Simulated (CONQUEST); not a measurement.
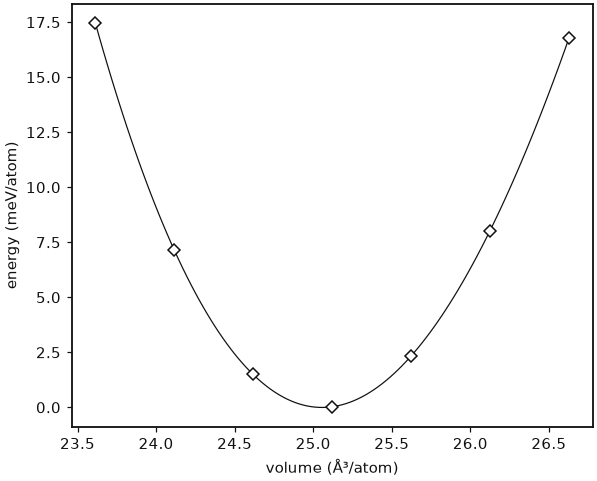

The picture above shows the energy against volume for CdS, space group P6_3mc (No. 186).

Cell as given: a = 4.150 Å, b = 6.737 Å, c = 7.188 Å, α = 90.00°, β = 90.00°, γ = 90.00°; 8 atoms.

Method: DFT in numerical atomic orbitals with pseudopotentials, no spin polarisation; energies at scaled volumes of the given cell, shape and fractions fixed, counted from the fit's minimum, third-order Birch-Murnaghan fit (CONQUEST 1.3). Level: PBEsol.

```tsv
setting	value
k mesh	7×4×4
occupations	Fermi–Dirac
smearing width	0.05 eV
potentials	PseudoDojo NC PBEsol
program settings	basis DZP, grid points 40,64,72
```

This calculation gives: equilibrium volume 25.06 Å³/atom and bulk modulus 60.7 GPa.

Now Cd is replaced by Zn on all its sites, which gives ZnS in the same structure. The second calculation uses k mesh 7×5×4. How do these quantities change?

The equilibrium volume falls from 25.06 to 19.89 Å³/atom (−21 %) and the bulk modulus rises from 60.7 to 72.8 GPa (+20 %).

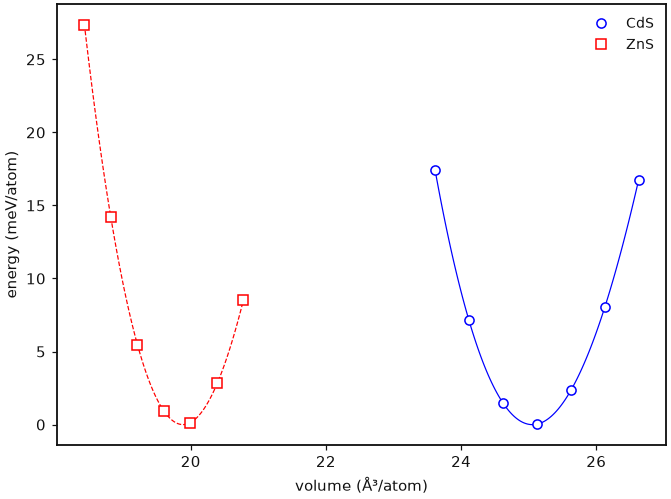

The two results together.

For both, limits of the calculation: shape and atomic fractions are frozen while scaling, which makes layered, chain and framework solids too stiff.

V0 and the bulk modulus come from third-order Birch–Murnaghan fits.

Two timed runs behind this (PBEsol equation of state) took 5.8 min of wall time each, on one thread of Intel Xeon 6975P-C (Granite Rapids). The hosts were shared with other jobs, which can slow a run.
